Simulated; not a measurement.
# Geometry relaxation, with input and output: SnSi₂ (part 1 of 2)

The run: geometry relaxation of SnSi₂ (6 atoms in the cell). Method and program: DFT PBEsol, scalar-relativistic, plane waves, PAW, no spin polarisation.

The structure was made by swapping elements on the sites of another compound; it need not be a known phase. It belongs to a series of runs on one base structure; here: Ti -> Si on all its sites, cell and atoms relaxed.

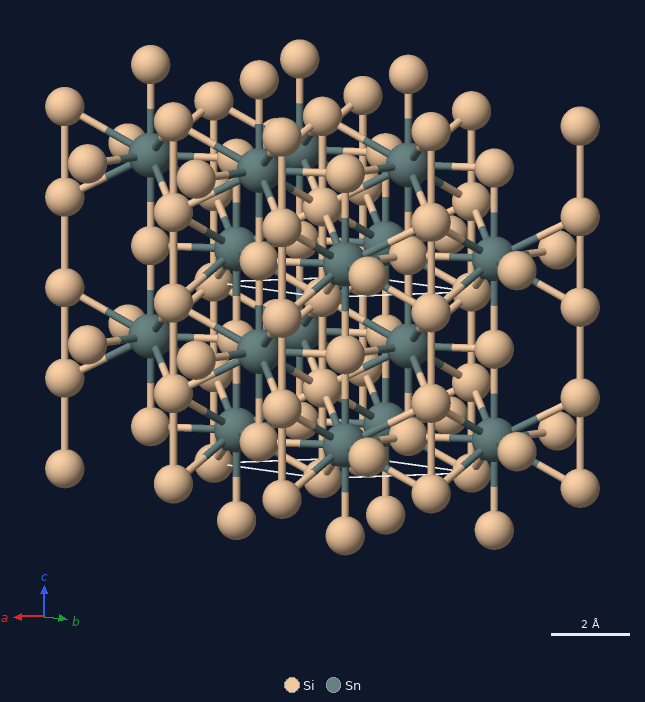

Fig. 1: The structure as given in the input (ball-and-stick view of the cell of the calculation, repeated 2 × 2 × 2, seen at an oblique angle; bonded neighbours outside the cell are drawn too). An atom can appear more than once, as a periodic image.

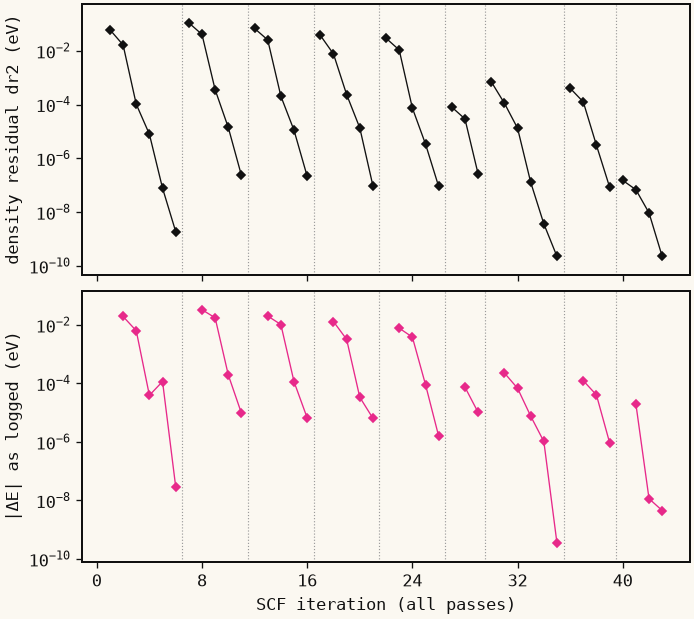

Fig. 2: Convergence of the self-consistent field: density residual dr2 and size of the energy change against the SCF iteration. The dotted lines part the SCF passes of the relaxation: geometry steps, rejected trials and re-solves on a re-selected basis. The 9 passes take 3 to 6 iterations each, 43 in all.

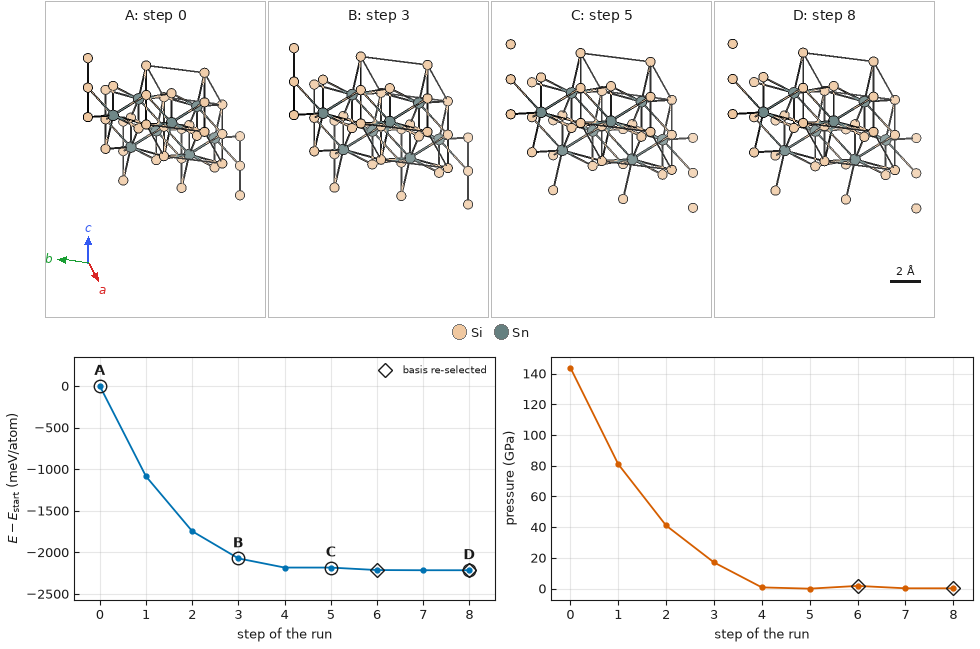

Fig. 3: Frames of the relaxation (ball-and-stick view of the cell of the calculation, repeated 2 × 2 × 1, seen at an oblique angle) above the curves, on which the letters mark them (the first geometry is step 0 here and step 1 in the log).

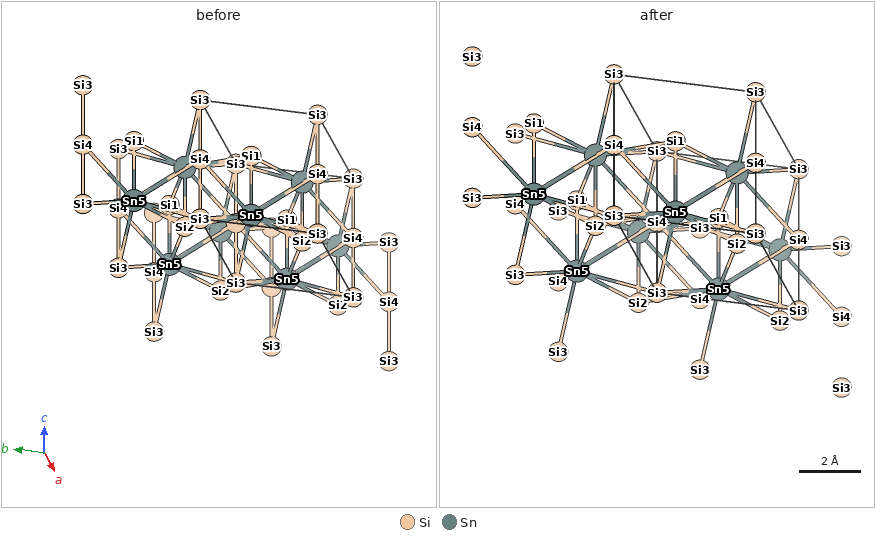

Fig. 4: Before (left) and after (right) the relaxation, at one scale (ball-and-stick view of the cell of the calculation, repeated 2 × 2 × 1, seen at an oblique angle). Over 6 geometry steps the energy falls by 2215 meV per atom. All forces vanish by symmetry, so only the cell relaxes. The pressure goes from 143.93 to 0.19 GPa. 1 further SCF at an unchanged geometry re-selected the plane-wave basis for the new cell. No atom moves by more than 0.005 Å relative to the cell. Cell: a = b 3.990 → 4.815 Å (+20.7 %), c 4.732 → 5.633 Å (+19.0 %). Volume +73.4 %. Among the contacts that change: Si3–Sn5 2.590 → 3.116 Å, Si1–Sn6 2.304 → 2.780 Å, Si3–Si4 2.366 → 2.817 Å, Si1–Sn5 2.366 → 2.817 Å. The space group stays P6_3/mmc (No. 194). The energy change given includes the shifts at the re-selections in mid-walk, which come without any move. A last SCF at the same geometry on a re-selected plane-wave basis shifts the energy by −0.1 meV per atom. (Atoms are counted from 1 in the order of the input.)

The input that produced these results follows, with the program's output.

The input
```yaml
crystal:
  lattice:
    - [3.990402673, 0.0, 0.0]
    - [-1.9952013365, 3.4557900862, 0.0]
    - [0.0, 0.0, 4.7321040407]
  atoms:
    - { symbol: Si, position: [0.3333333333, 0.6666666667, 0.75] }
    - { symbol: Si, position: [0.6666666667, 0.3333333333, 0.25] }
    - { symbol: Si, position: [0.0, 0.0, 0.0] }
    - { symbol: Si, position: [0.0, 0.0, 0.5] }
    - { symbol: Sn, position: [0.3333333333, 0.6666666667, 0.25] }
    - { symbol: Sn, position: [0.6666666667, 0.3333333333, 0.75] }
basis:
  ecutwfc: 420
kpoints:
  mp_grid: { grid: [6, 6, 4] }
hamiltonian:
  xc: pbesol
scf:
  occupations: { method: gaussian, width: 0.1 }
output:
  forces: true
  stress: true
  eigenvalues: true
relax:
  adjacent_minimum: "off"
  f_tol: 0.05
  max_steps: 60
  cell: { stress_tol: 0.5 }
```

Run as:
```bash
dft run input.yaml --threads 1 --pin off --max-ram 2560MiB --backend cpu --events-out ev --progress --plain --runs-dir out
```

The program's output
```
Engine: dft, aarch64-unknown-linux-gnu
Pseudopotentials: kind: paw
Pseudopotential: Si, paw, valence charge 4, recommended cutoff 420 eV (normal), Si.paw
Pseudopotential: Sn, paw, valence charge 14, recommended cutoff 420 eV (normal), Sn.paw
Functional definition: PBEsol
  exchange = pbesol_x
  correlation = pbesol_c
Crystal: 6 atoms, lattice volume = 65.256 Å³
Basis set: ecut = 420 eV, 1311 PW (Γ), exchange–correlation on 54×54×64 points (8 copies of the dense FFT grid, shifted against one another)
Bands: 28, of which v1, the nominal top of the filled ones, is band 22 counted from 1 (21 counted from 0)
Symmetry: 24 space group operations
Space group: P63/mmc (ITA 194), of the structure as read, at distance tolerance 4.0e-5 Å
k-points: 21 of 144
Non-local potential: Si, projectors of the file, l = 0: 2, l = 1: 2, l = 2: 2
Non-local potential: Sn, projectors of the file, l = 0: 2, l = 1: 2, l = 2: 2, l = 3: 2
PAW form: soft (Blöchl's): semilocal exchange-correlation on the pseudo side does not see the compensation charge
PAW frozen core: Si, regenerated for the run's functional, and the local potential with it (the file was generated under x = pbe(κ = 0.804, μ = 0.2195149727645171), c = pbe(β = 0.06672455060314922))
PAW frozen core: Sn, regenerated for the run's functional, and the local potential with it (the file was generated under x = pbe(κ = 0.804, μ = 0.2195149727645171), c = pbe(β = 0.06672455060314922))
PAW one-centre angular grid: Si, 110 points (default); XC on 64 Gauss nodes
PAW one-centre angular grid: Sn, 590 points (default); XC on 64 Gauss nodes
Initial density: superposition of atomic densities (neutral atoms: chi_scale 0, normalization atom), corrected by the library's trained network
Initial wavefunctions: pseudopotential atomic-orbital guess
Functional: x = pbesol(κ = 0.804, μ = 0.12345679012345678), c = pbesol(β = 0.046)
SCF iter   1: F=—  HF=-14369.385978 eV  |F-HF|=—  |Δ(HF+E_count)|=         —  Δρ=9.81e-3  dr2=6.05e-2  ethr=1.77e-3  ⟨swp⟩=8.7  Hψ=3283  notcnv=0
preconditioner: auto → Resta (q_TF=auto, 2.555 Å⁻¹)  ε∞=4.2  [insulator: Δε(μ)=0.116 eV  Ē_g=17.082 eV  σ=0.100 eV  W_gap=0.56  n_scr=20 (ndim 8)  ℏωp=30.5 eV  f_vac=0.000  D(μ)=1.85/eV (n_scr^D=20)  ε∞_Penn≈4.2]
SCF iter   2: F=—  HF=-14369.366539 eV  |F-HF|=—  |Δ(HF+E_count)|=   1.94e-2  Δρ=5.02e-3  dr2=1.65e-2  ethr=1.38e-4  ⟨swp⟩=1.3  Hψ=865  notcnv=0
preconditioner: auto → Kerker (q_TF=auto, 2.555 Å⁻¹)  [metal: Δε(μ)=0.075 eV  Ē_g=17.097 eV  σ=0.100 eV  W_gap=0.40  n_scr=20 (ndim 8)  ℏωp=30.5 eV  f_vac=0.000  D(μ)=2.03/eV (n_scr^D=20)]
SCF iter   3: F=—  HF=-14369.360234 eV  |F-HF|=—  |Δ(HF+E_count)|=   6.31e-3  Δρ=4.52e-4  dr2=1.03e-4  ethr=3.74e-5  ⟨swp⟩=2.0  Hψ=811  notcnv=0
SCF iter   4: F=—  HF=-14369.360195 eV  |F-HF|=—  |Δ(HF+E_count)|=   3.91e-5  Δρ=1.46e-4  dr2=7.89e-6  ethr=2.35e-7  ⟨swp⟩=2.0  Hψ=988  notcnv=0
SCF iter   5: F=—  HF=-14369.360311 eV  |F-HF|=—  |Δ(HF+E_count)|=   1.16e-4  Δρ=1.38e-5  dr2=7.76e-8  ethr=2.27e-10  ⟨swp⟩=8.4  Hψ=3374  notcnv=0
SCF iter   6: F=-14369.360311 eV  HF=-14369.360311 eV  |F-HF|=1.61e-9  |Δ(HF+E_count)|=   2.93e-8  Δρ=1.70e-6  dr2=1.89e-9  ethr=1.76e-10  ⟨swp⟩=2.3  Hψ=1980  notcnv=0
SCF 1 converged in 6 iterations: F = -14369.360311 eV  dr2 = 1.89e-9
  greatest PAW one-centre occupation: 0.992 electrons in one spin orbital (limit 2), on the Sn atom at site 5 (counted from 0), in its partial waves of l = 2
relax step   1: F+E_penalty+E_count = -14369.36031070 eV  Δ(F+E_penalty+E_count) = +0.000e0 eV  max|allowed force component| = 1.484e-16 eV/Å  Δτ_max = 0.0000 Å  P = +143.927 GPa  Ω = 65.256 Å³  (6 SCF iters, dr2 threshold 1.00e-7 eV, accepted)
Crystal: 6 atoms, lattice volume = 74.818 Å³
Basis set: ecut = 420 eV, 1463 PW (Γ), exchange–correlation on 54×54×64 points (8 copies of the dense FFT grid, shifted against one another)
Initial density: handed on by an earlier stage of this run
Initial wavefunctions: those handed on with the density
iter 1 solved again at ethr=2.44e-4 eV; its pass at ethr=3.10e-3 eV (dr2=1.08e-1 eV) is discarded
SCF iter   1: F=—  HF=-14375.929709 eV  |F-HF|=—  |Δ(HF+E_count)|=         —  Δρ=9.88e-3  dr2=1.09e-1  ethr=2.44e-4  ⟨swp⟩=1.0  Hψ=3889  notcnv=0
preconditioner: auto → Kerker (q_TF=auto, 2.497 Å⁻¹)  [metal: Δε(μ)=0.046 eV  Ē_g=16.516 eV  σ=0.100 eV  W_gap=0.25  n_scr=20 (ndim 8)  ℏωp=28.5 eV  f_vac=0.000  D(μ)=4.59/eV (n_scr^D=52)]
SCF iter   2: F=—  HF=-14375.896565 eV  |F-HF|=—  |Δ(HF+E_count)|=   3.31e-2  Δρ=6.20e-3  dr2=4.06e-2  ethr=2.44e-4  ⟨swp⟩=1.0  Hψ=588  notcnv=0
SCF iter   3: F=—  HF=-14375.879032 eV  |F-HF|=—  |Δ(HF+E_count)|=   1.75e-2  Δρ=6.65e-4  dr2=3.56e-4  ethr=9.23e-5  ⟨swp⟩=2.0  Hψ=868  notcnv=0
SCF iter   4: F=—  HF=-14375.878837 eV  |F-HF|=—  |Δ(HF+E_count)|=   1.95e-4  Δρ=1.57e-4  dr2=1.40e-5  ethr=8.09e-7  ⟨swp⟩=2.7  Hψ=1038  notcnv=0
SCF iter   5: F=-14375.878827 eV  HF=-14375.878827 eV  |F-HF|=9.07e-8  |Δ(HF+E_count)|=   9.56e-6  Δρ=1.98e-5  dr2=2.31e-7  ethr=1.36e-9  ⟨swp⟩=5.4  Hψ=3192  notcnv=0
SCF 2 converged in 5 iterations: F = -14375.878827 eV  dr2 = 2.31e-7
relax step   2: F+E_penalty+E_count = -14375.87882704 eV  Δ(F+E_penalty+E_count) = -6.519e0 eV  max|allowed force component| = 2.779e-16 eV/Å  Δτ_max = 0.0000 Å  P = +81.054 GPa  Ω = 74.818 Å³  energy of the carried Pulay correction = -1.543e-2 eV  (5 SCF iters, dr2 threshold 6.00e-7 eV, accepted)
Crystal: 6 atoms, lattice volume = 85.547 Å³
Basis set: ecut = 420 eV, 1691 PW (Γ), exchange–correlation on 54×54×64 points (8 copies of the dense FFT grid, shifted against one another)
iter 1 solved again at ethr=1.51e-4 eV; its pass at ethr=3.10e-3 eV (dr2=6.62e-2 eV) is discarded
SCF iter   1: F=—  HF=-14379.866355 eV  |F-HF|=—  |Δ(HF+E_count)|=         —  Δρ=7.12e-3  dr2=6.76e-2  ethr=1.51e-4  ⟨swp⟩=1.1  Hψ=3947  notcnv=0
preconditioner: auto → Kerker (q_TF=auto, 2.442 Å⁻¹)  [metal: Δε(μ)=0.055 eV  Ē_g=15.802 eV  σ=0.100 eV  W_gap=0.30  n_scr=22 (ndim 8)  ℏωp=26.6 eV  f_vac=0.000  D(μ)=3.67/eV (n_scr^D=22)]
SCF iter   2: F=—  HF=-14379.846220 eV  |F-HF|=—  |Δ(HF+E_count)|=   2.01e-2  Δρ=4.46e-3  dr2=2.53e-2  ethr=1.51e-4  ⟨swp⟩=1.0  Hψ=589  notcnv=0
SCF iter   3: F=—  HF=-14379.835904 eV  |F-HF|=—  |Δ(HF+E_count)|=   1.03e-2  Δρ=4.84e-4  dr2=2.04e-4  ethr=5.74e-5  ⟨swp⟩=2.1  Hψ=845  notcnv=0
SCF iter   4: F=—  HF=-14379.835790 eV  |F-HF|=—  |Δ(HF+E_count)|=   1.14e-4  Δρ=1.22e-4  dr2=1.10e-5  ethr=4.63e-7  ⟨swp⟩=2.8  Hψ=1081  notcnv=0
SCF iter   5: F=-14379.835783 eV  HF=-14379.835784 eV  |F-HF|=9.46e-8  |Δ(HF+E_count)|=   6.60e-6  Δρ=1.72e-5  dr2=2.15e-7  ethr=1.36e-9  ⟨swp⟩=7.7  Hψ=3044  notcnv=0
SCF 3 converged in 5 iterations: F = -14379.835783 eV  dr2 = 2.15e-7
  greatest PAW one-centre occupation: 0.991 electrons in one spin orbital (limit 2), on the Sn atom at site 5 (counted from 0), in its partial waves of l = 2
relax step   3: F+E_penalty+E_count = -14379.83578341 eV  Δ(F+E_penalty+E_count) = -3.957e0 eV  max|allowed force component| = 7.479e-17 eV/Å  Δτ_max = 0.0000 Å  P = +41.083 GPa  Ω = 85.547 Å³  energy of the carried Pulay correction = -3.043e-2 eV  (5 SCF iters, dr2 threshold 6.00e-7 eV, accepted)
Crystal: 6 atoms, lattice volume = 96.832 Å³
Basis set: ecut = 420 eV, 1883 PW (Γ), exchange–correlation on 54×54×64 points (8 copies of the dense FFT grid, shifted against one another)
iter 1 solved again at ethr=8.34e-5 eV; its pass at ethr=3.10e-3 eV (dr2=3.67e-2 eV) is discarded
SCF iter   1: F=—  HF=-14381.814264 eV  |F-HF|=—  |Δ(HF+E_count)|=         —  Δρ=5.01e-3  dr2=3.75e-2  ethr=8.34e-5  ⟨swp⟩=1.2  Hψ=3953  notcnv=0
preconditioner: auto → Resta (q_TF=auto, 2.392 Å⁻¹)  ε∞=3.7  [insulator: Δε(μ)=0.165 eV  Ē_g=15.227 eV  σ=0.100 eV  W_gap=0.52  n_scr=22 (ndim 8)  ℏωp=25.0 eV  f_vac=0.000  D(μ)=3.80/eV (n_scr^D=22)  ε∞_Penn≈3.7]
SCF iter   2: F=—  HF=-14381.801312 eV  |F-HF|=—  |Δ(HF+E_count)|=   1.30e-2  Δρ=2.65e-3  dr2=7.61e-3  ethr=8.34e-5  ⟨swp⟩=2.3  Hψ=847  notcnv=0
SCF iter   3: F=—  HF=-14381.798099 eV  |F-HF|=—  |Δ(HF+E_count)|=   3.21e-3  Δρ=4.78e-4  dr2=2.36e-4  ethr=1.73e-5  ⟨swp⟩=2.1  Hψ=842  notcnv=0
SCF iter   4: F=—  HF=-14381.798066 eV  |F-HF|=—  |Δ(HF+E_count)|=   3.37e-5  Δρ=1.32e-4  dr2=1.36e-5  ethr=5.35e-7  ⟨swp⟩=2.0  Hψ=1051  notcnv=0
SCF iter   5: F=-14381.798059 eV  HF=-14381.798059 eV  |F-HF|=4.23e-8  |Δ(HF+E_count)|=   6.40e-6  Δρ=1.15e-5  dr2=9.49e-8  ethr=1.36e-9  ⟨swp⟩=5.2  Hψ=3084  notcnv=0
SCF 4 converged in 5 iterations: F = -14381.798059 eV  dr2 = 9.49e-8
relax step   4: F+E_penalty+E_count = -14381.79805907 eV  Δ(F+E_penalty+E_count) = -1.962e0 eV  max|allowed force component| = 1.665e-16 eV/Å  Δτ_max = 0.0000 Å  P = +17.060 GPa  Ω = 96.832 Å³  energy of the carried Pulay correction = -4.411e-2 eV  (5 SCF iters, dr2 threshold 6.00e-7 eV, accepted)
Crystal: 6 atoms, lattice volume = 110.130 Å³
Basis set: ecut = 420 eV, 2113 PW (Γ), exchange–correlation on 54×54×64 points (8 copies of the dense FFT grid, shifted against one another)
iter 1 solved again at ethr=6.47e-5 eV; its pass at ethr=3.10e-3 eV (dr2=2.85e-2 eV) is discarded
SCF iter   1: F=—  HF=-14382.469580 eV  |F-HF|=—  |Δ(HF+E_count)|=         —  Δρ=4.67e-3  dr2=2.93e-2  ethr=6.47e-5  ⟨swp⟩=1.1  Hψ=3921  notcnv=0
preconditioner: auto → Kerker (q_TF=auto, 2.341 Å⁻¹)  [metal: Δε(μ)=0.075 eV  Ē_g=14.678 eV  σ=0.100 eV  W_gap=0.40  n_scr=22 (ndim 8)  ℏωp=23.5 eV  f_vac=0.000  D(μ)=3.48/eV (n_scr^D=22)]
SCF iter   2: F=—  HF=-14382.461852 eV  |F-HF|=—  |Δ(HF+E_count)|=   7.73e-3  Δρ=2.81e-3  dr2=1.07e-2  ethr=6.47e-5  ⟨swp⟩=1.0  Hψ=589  notcnv=0
SCF iter   3: F=—  HF=-14382.458021 eV  |F-HF|=—  |Δ(HF+E_count)|=   3.83e-3  Δρ=2.73e-4  dr2=7.43e-5  ethr=2.44e-5  ⟨swp⟩=2.0  Hψ=834  notcnv=0
SCF iter   4: F=—  HF=-14382.457930 eV  |F-HF|=—  |Δ(HF+E_count)|=   9.08e-5  Δρ=5.71e-5  dr2=3.40e-6  ethr=1.69e-7  ⟨swp⟩=2.5  Hψ=1033  notcnv=0
SCF iter   5: F=-14382.457928 eV  HF=-14382.457929 eV  |F-HF|=7.16e-8  |Δ(HF+E_count)|=   1.57e-6  Δρ=8.67e-6  dr2=8.98e-8  ethr=1.36e-9  ⟨swp⟩=7.4  Hψ=2839  notcnv=0
SCF 5 converged in 5 iterations: F = -14382.457928 eV  dr2 = 8.98e-8
  greatest PAW one-centre occupation: 0.993 electrons in one spin orbital (limit 2), on the Sn atom at site 5 (counted from 0), in its partial waves of l = 2
relax step   5: F+E_penalty+E_count = -14382.45792845 eV  Δ(F+E_penalty+E_count) = -6.599e-1 eV  max|allowed force component| = 3.547e-17 eV/Å  Δτ_max = 0.0000 Å  P = +0.782 GPa  Ω = 110.130 Å³  energy of the carried Pulay correction = -5.804e-2 eV  (5 SCF iters, dr2 threshold 6.00e-7 eV, accepted)
Crystal: 6 atoms, lattice volume = 111.020 Å³
Basis set: ecut = 420 eV, 2161 PW (Γ), exchange–correlation on 54×54×64 points (8 copies of the dense FFT grid, shifted against one another)
iter 1 solved again at ethr=3.33e-7 eV; its pass at ethr=3.10e-3 eV (dr2=1.47e-4 eV) is discarded
```

Run time: the PBEsol cell relaxation behind this (6 atoms in its input) took 31 s (wall time) on one thread of Arm Neoverse V1, with a peak memory of 0.39 GiB. The host was shared, and the program was a development build.
